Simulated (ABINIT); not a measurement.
# Bands of Rb₂Te along high-symmetry lines

Rb₂Te (space group Fm3̄m, No. 225), with a = 8.562 Å. The plot shows bands taken from an LDA calculation by ABINIT (a plane-wave cutoff of 1061 eV). Dots are the computed points. Zero is the top of the valence band.

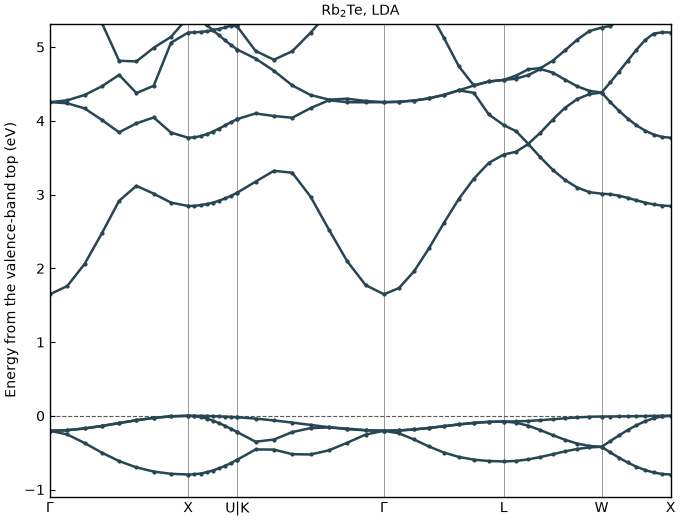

**Where on the path is the highest filled state?** At X.

**Where does the lowest empty state lie?** At Γ.

**Is the gap on this path direct, and how large is it?** Indirect, 1.65 eV; the smallest vertical gap is 1.85 eV.

Gaps from LDA tend to fall short of measured ones, often by a third or more. The run leaves out spin–orbit coupling, which for Te splits and shifts bands noticeably. The run says nothing on whether this crystal structure is the stable one.

Measured cost of this study's runs, whether or not they are used above (ABINIT, LDA, Rb2Te, 3 atoms, cutoff 39 Ha), all on 8 MPI ranks of Arm Neoverse V2, shared host:

| run | k-mesh | wall time |
| --- | --- | --- |
| SCF | 4×4×4 | 21 s |
| bands | – | 63 s |

Each time is that of one step. Some steps read the files of earlier runs, which need not all be listed here.
